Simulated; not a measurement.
## Run report: SnSiNH₄ (charge +1), geometry relaxation

SnSiNH₄, charge +1, SMILES [NH+]#[Si][SnH3], computed with RKS PBE0-D4/def2-TZVP.

Figures and captions count atoms from 1; the log counts them from 0 in places.

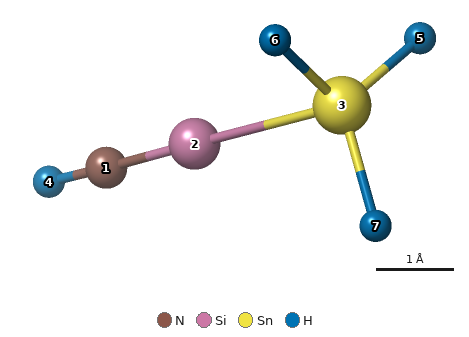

*The input geometry (ball-and-stick view, seen at a tilt; atoms are numbered from 1 in the order of the input). Sticks mark near contacts.*

Summary:

| quantity | value |
| --- | --- |
| outcome | converged |
| total energy | −15251.2282 eV |
| mean-field energy | −15251.1235 eV |
| dispersion energy | −0.1047 eV |
| SCF solution under orbital rotations | stable |
| largest force (length of the vector) at the end | 0.003 eV/Å |
| hardware | 2 threads of Arm Neoverse V2, 95 GiB of memory available, shared host |
| wall time | 16 s (CPU time 30 s) |
| peak memory | 0.29 GiB |

The input:
```yaml
crystal:
  periodic: [false, false, false]
  atoms:
    - {symbol: N, position_ang: [-1.094620, -2.331530, 0.232920]}
    - {symbol: Si, position_ang: [-0.434760, -0.911640, 0.093360]}
    - {symbol: Sn, position_ang: [0.680700, 1.438580, -0.148110]}
    - {symbol: H, position_ang: [-1.532870, -3.227830, 0.336900]}
    - {symbol: H, position_ang: [0.160280, 1.825790, -1.688370]}
    - {symbol: H, position_ang: [-0.059000, 2.216310, 1.132570]}
    - {symbol: H, position_ang: [2.280260, 0.990330, 0.040730]}
basis:
  gaussian: {orbitals: def2-TZVP}
total_charge: 1
hamiltonian: {xc: pbe0, dispersion: d4}
relax: {f_tol: 0.005, max_steps: 200}
```

Command:
```bash
dft run in.yaml --threads 2 --pin off --events-out ev --progress --plain --max-ram 4352MiB
```

What the program printed:
```
Functional definition: PBE0
  name "PBE0"
  cite "Adamo & Barone, J. Chem. Phys. 110, 6158 (1999) doi:10.1063/1.478522"
  cite "Perdew, Burke & Ernzerhof, Phys. Rev. Lett. 77, 3865 (1996) doi:10.1103/PhysRevLett.77.3865"
  parent pbe
  parameter a = 0.25
  parameter kappa = 0.804
  parameter beta = 0.06672455060314922
  exchange = (1 - a)*pbe_x(kappa = kappa, mu = beta*pi^2/3) + a*exact_x
  correlation = pbe_c(beta = beta)
1060 factors; their error is unknown
mean field evaluation 1: about -15231.5285 eV, gradient 9.6e1 eV
mean field evaluation 2: about -15111.1802 eV, gradient 1.7e2 eV
mean field evaluation 4: about -15250.5659 eV, gradient 1.3e1 eV
mean field evaluation 8: about -15250.8821 eV, gradient 8.0e-2 eV
mean field evaluation 16: about -15250.9885 eV, gradient 4.9e-5 eV
mean field -15250.98845557 eV, -560.4634882510 hartree, gradient 4.9e-5 eV, S^2 0.000000; 0 other end points of the search recorded, 0 dependent functions left out
the calculation of the forces begins
reference -15250.98849197 eV, -560.4634895885 hartree; 23, 23 occupied and 119, 119 virtual orbitals, 1060 factors
relax step   1: F+E_penalty+E_count = -15251.09399304 eV  Δ(F+E_penalty+E_count) = +0.000e0 eV  max|allowed force component| = 3.443e0 eV/Å  Δτ_max = 0.0000 Å  (27 SCF iters, accepted)
these checks for a lower state are left out or cut short: starts, cluster_reference, orbital_swaps, neighbouring_geometries, increment
1060 factors; their error is unknown
mean field -15251.10579154 eV, -560.4678002683 hartree, gradient 5.6e-6 eV, S^2 0.000000; 0 other end points of the search recorded, 0 dependent functions left out
the calculation of the forces begins
reference -15251.10582853 eV, -560.4678016275 hartree; 23, 23 occupied and 119, 119 virtual orbitals, 1060 factors
relax step   2: F+E_penalty+E_count = -15251.20948918 eV  Δ(F+E_penalty+E_count) = -1.155e-1 eV  max|allowed force component| = 1.127e0 eV/Å  Δτ_max = 0.0831 Å  (30 SCF iters, accepted)
these checks for a lower state are left out or cut short: starts, cluster_reference, orbital_swaps, neighbouring_geometries, increment
1060 factors; their error is unknown
mean field -15251.12249394 eV, -560.4684140701 hartree, gradient 8.5e-6 eV, S^2 0.000000; 0 other end points of the search recorded, 0 dependent functions left out
the calculation of the forces begins
reference -15251.12253074 eV, -560.4684154227 hartree; 23, 23 occupied and 119, 119 virtual orbitals, 1060 factors
relax step   3: F+E_penalty+E_count = -15251.22727415 eV  Δ(F+E_penalty+E_count) = -1.778e-2 eV  max|allowed force component| = 4.872e-2 eV/Å  Δτ_max = 0.0436 Å  (30 SCF iters, accepted)
these checks for a lower state are left out or cut short: starts, cluster_reference, orbital_swaps, neighbouring_geometries, increment
1060 factors; their error is unknown
mean field evaluation 32: about -15251.0055 eV, gradient 2.2e0 eV
mean field -15251.12273277 eV, -560.4684228472 hartree, gradient 2.2e-5 eV, S^2 0.000000; 0 other end points of the search recorded, 0 dependent functions left out
the calculation of the forces begins
reference -15251.12276960 eV, -560.4684242004 hartree; 23, 23 occupied and 119, 119 virtual orbitals, 1060 factors
relax step   4: F+E_penalty+E_count = -15251.22738787 eV  Δ(F+E_penalty+E_count) = -1.137e-4 eV  max|allowed force component| = 5.840e-2 eV/Å  Δτ_max = 0.0426 Å  (31 SCF iters, accepted)
these checks for a lower state are left out or cut short: starts, cluster_reference, orbital_swaps, neighbouring_geometries, increment
1060 factors; their error is unknown
mean field -15251.12351308 eV, -560.4684515228 hartree, gradient 2.1e-5 eV, S^2 0.000000; 0 other end points of the search recorded, 0 dependent functions left out
the calculation of the forces begins
reference -15251.12354991 eV, -560.4684528762 hartree; 23, 23 occupied and 119, 119 virtual orbitals, 1060 factors
relax step   5: F+E_penalty+E_count = -15251.22817436 eV  Δ(F+E_penalty+E_count) = -7.865e-4 eV  max|allowed force component| = 2.568e-3 eV/Å  Δτ_max = 0.0280 Å  (31 SCF iters, accepted)
1060 factors; their error is unknown
mean field evaluation 64: about -15251.1235 eV, gradient 4.4e-3 eV
```

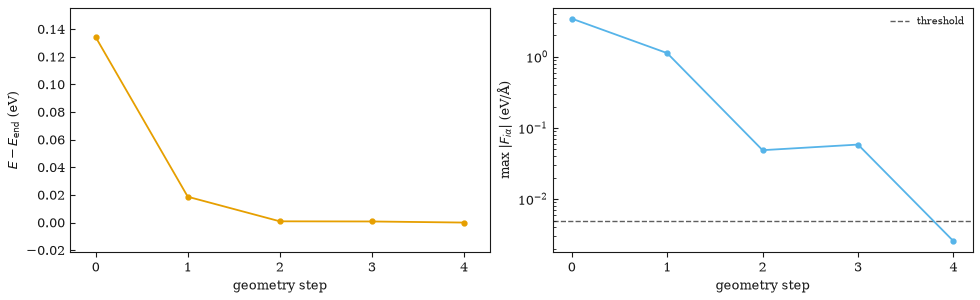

*Progress of the relaxation, step by step (the first geometry is step 0 here and step 1 in the log).*

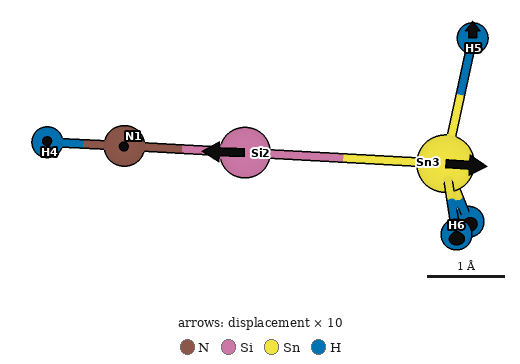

*The starting structure with the displacements as black arrows, magnified 10 times (ball-and-stick view, seen at a tilt). The two geometries are laid on each other by the best rigid fit.*

After 4 geometry steps the energy has fallen by 0.134 eV. The largest force component goes from 3.4 to 0.0026 eV/Å. Si2 moves most after the best rigid fit: 0.057 Å. By element the largest moves are Si 0.057 Å, Sn 0.055 Å, H 0.024 Å, N 0.009 Å. Among the contacts that change: Si2–Sn3 2.613 → 2.725 Å, N1–Si2 1.572 → 1.516 Å, Sn3–H5 1.671 → 1.686 Å. Among the angles that change: Si2–Sn3–H5 99.2° → 97.2°. (Atoms are counted from 1 in the order of the input.)

```
mean field -15251.12351308 eV, -560.4684515228 hartree, gradient 2.4e-5 eV, S^2 0.000000; 1 other end points of the search recorded, 0 dependent functions left out
the calculation of the forces begins
reference -15251.12354991 eV, -560.4684528762 hartree; 23, 23 occupied and 119, 119 virtual orbitals, 1060 factors
Total energy: -15251.22821119 eV, -560.4722991075 hartree
Atom 0 at    -1.101794    -2.329288     0.238300 Å, force    -0.001595    -0.001675     0.000697 eV/Å
Atom 1 at    -0.461018    -0.961820     0.100793 Å, force     0.001901    -0.001630    -0.001246 eV/Å
Atom 2 at     0.704759     1.488229    -0.152675 Å, force    -0.000513     0.001882     0.000321 eV/Å
Atom 3 at    -1.527893    -3.232531     0.330434 Å, force     0.000826     0.002568    -0.000192 eV/Å
Atom 4 at     0.152885     1.825589    -1.710203 Å, force    -0.000098    -0.000591     0.000753 eV/Å
Atom 5 at    -0.069112     2.226282     1.151390 Å, force     0.000294     0.000211    -0.000405 eV/Å
Atom 6 at     2.302162     0.983551     0.041962 Å, force    -0.000816    -0.000766     0.000072 eV/Å
Dipole moment:    -0.094752    -0.195320     0.020951 e Å
```

Trajectory as extended XYZ (Å, eV, eV/Å), 5 frames, from step=1 to step=5:
```
7
Properties=species:S:1:pos:R:3:forces:R:3 step=1 energy=-15251.09399
N    -1.0946   -2.3315    0.2329    1.3919   3.0167  -0.2882
Si   -0.4348   -0.9116    0.0934   -1.6103  -3.4428   0.3422
Sn    0.6807    1.4386   -0.1481    0.2654   0.5240  -0.0587
H    -1.5329   -3.2278    0.3369   -0.0198  -0.0622  -0.0012
H     0.1603    1.8258   -1.6884   -0.1001   0.0069  -0.2307
H    -0.0590    2.2163    1.1326   -0.1391   0.0698   0.2064
H     2.2803    0.9903    0.0407    0.2121  -0.1124   0.0301
7
Properties=species:S:1:pos:R:3:forces:R:3 step=2 energy=-15251.20949
N    -1.1115   -2.3638    0.2368    0.5012   1.1273  -0.0933
Si   -0.4777   -0.9693    0.1083   -0.4535  -1.0345   0.0853
Sn    0.7175    1.5127   -0.1560   -0.0482  -0.0760   0.0124
H    -1.5425   -3.2654    0.3354    0.0215   0.0349  -0.0098
H     0.1599    1.8442   -1.7224    0.0385  -0.0281   0.1238
H    -0.0660    2.2441    1.1579    0.0636  -0.0538  -0.1067
H     2.3203    0.9975    0.0400   -0.1233   0.0303  -0.0117
7
Properties=species:S:1:pos:R:3:forces:R:3 step=3 energy=-15251.22727
N    -1.0918   -2.3279    0.2317   -0.0254   0.0114   0.0195
Si   -0.4467   -0.9616    0.0951   -0.0354  -0.0487   0.0088
Sn    0.7046    1.4937   -0.1520   -0.0044  -0.0350  -0.0019
H    -1.5348   -3.2225    0.3360    0.0370   0.0249  -0.0186
H     0.1453    1.8202   -1.7092    0.0134   0.0145  -0.0002
H    -0.0726    2.2269    1.1528    0.0060   0.0043  -0.0017
H     2.2959    0.9712    0.0456    0.0089   0.0286  -0.0060
7
Properties=species:S:1:pos:R:3:forces:R:3 step=4 energy=-15251.22739
N    -1.0989   -2.3322    0.2345   -0.0329  -0.0584   0.0135
Si   -0.4834   -0.9522    0.1146    0.0433   0.0260  -0.0196
Sn    0.7057    1.4836   -0.1537    0.0010   0.0248   0.0040
H    -1.5216   -3.2375    0.3271    0.0080   0.0234  -0.0043
H     0.1582    1.8256   -1.7107   -0.0139  -0.0048  -0.0114
H    -0.0658    2.2234    1.1493   -0.0064   0.0149   0.0113
H     2.3058    0.9892    0.0389    0.0008  -0.0259   0.0065
7
Properties=species:S:1:pos:R:3:forces:R:3 step=5 energy=-15251.22817
N    -1.1018   -2.3293    0.2383   -0.0016  -0.0017   0.0007
Si   -0.4610   -0.9618    0.1008    0.0019  -0.0016  -0.0012
Sn    0.7048    1.4882   -0.1527   -0.0005   0.0019   0.0003
H    -1.5279   -3.2325    0.3304    0.0008   0.0026  -0.0002
H     0.1529    1.8256   -1.7102   -0.0001  -0.0006   0.0008
H    -0.0691    2.2263    1.1514    0.0003   0.0002  -0.0004
H     2.3022    0.9836    0.0420   -0.0008  -0.0008   0.0001
```

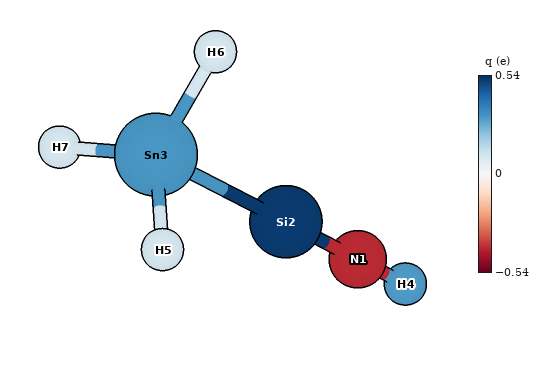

*Mulliken charges, as the colour of each atom (ball-and-stick view, seen at a tilt; atoms are numbered from 1 in the order of the input).*

By element: N −0.40, Si +0.52, Sn +0.31 and H +0.09 to +0.31 e.
